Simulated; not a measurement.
# Bi (R-3m, 2 atoms in the cell): energy less the reference against strain, fitted and tested on a withheld row

The database entry behind the starting cell lists a temperature near 78 K, so it need not match the best structure at ambient conditions.

System: Bi (R-3m, 2 atoms in the cell), 2 Bi in the cell. From the study “Bi (R-3m, 2 atoms in the cell) under biaxial strain in the (0001) plane, that of a and b”.

Method: DFT LDA, scalar-relativistic, plane waves, PAW; PAW set soft_1. Settings shared by all rows: cutoff 420 eV, 12×12×12 k-mesh. Spin-orbit coupling is left out, which can matter for the heavy elements here. The PAW files were made for PBE; the program adapts parts of them to the functional of the run, but their partial waves stay those of PBE, an approximation that was not tested in this session. Only the zone centre was solved, so an instability at another wavevector cannot show here.

Stress is positive in compression; energies are extrapolated to zero smearing, and E0 is that at rest; the edges not held and the atoms are relaxed in each cell; all runs use 12×12×12 k points and Methfessel-Paxton smearing of 0.2 eV.

Computed values, one withheld:

```
strain (%)  energy less the reference (meV/atom)
        -4                                 25.28
        -3                                 14.97
        -2                                  6.82
        -1                                     ?
         0                                  0.00
         1                                  1.62
         2                                  6.38
         3                                 14.14
         4                                 24.68
```

Q: Choose a law, fit it, and give the withheld energy less the reference (strain = -1 %).

**Law.** Counted from rest, the energy starts with the square of the strain, and a cubic term holds the first anharmonic part. In symbols, E = c2 x² + c3 x³, x in %, with energy less the reference in meV/atom.

**Fit.** Least squares on 7 rows gives c2 = 1.5782 and c3 = -0.0065741.

```
strain (%)  computed     fit  computed − fit
        -4     25.28  25.672          -0.392
        -3     14.97  14.381           0.589
        -2      6.82   6.365           0.455
         1      1.62   1.572           0.048
         2      6.38   6.260           0.120
         3     14.14  14.026           0.114
         4     24.68  24.830          -0.150
```

The cubic term is negative, so stretching costs less than compression of the same size.

**Prediction.** At strain = -1 % the law predicts 1.585 meV/atom. The computed value is 1.71 meV/atom, 0.125 above the prediction. The row lies between fitted rows, so this is an interpolation. The miss is smaller than the rms residual of the fit, 0.329.

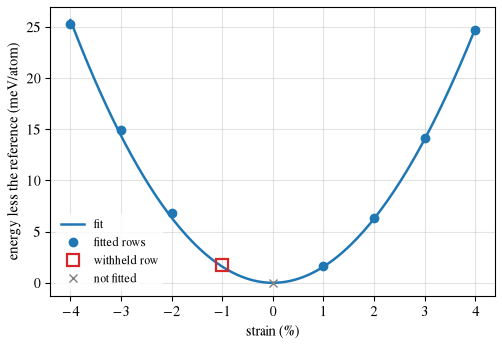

The rows, the fitted law and the withheld row.

Wall times in the study that this comes from, which may hold more runs than are used here (LDA, Bi, 2 atoms, k-mesh 12×12×12, cutoff 420 eV), all on 4 threads of Arm Neoverse V1, shared host:

| run | runs | wall time |
| --- | --- | --- |
| cell relaxation | 10 | 15 to 20 s each |
| DFPT phonons | 9 | 35 to 41 s each |

[Logs are printed without paths, hosts, clocks, repeated set-up lines and the standing remarks that a program may print on its own settings, such as how far it seeks lower states.]

[Hosts, paths, dates, database ids (printed as entryN), source tags and the programs' standing remarks are cut or masked in the printed files.]
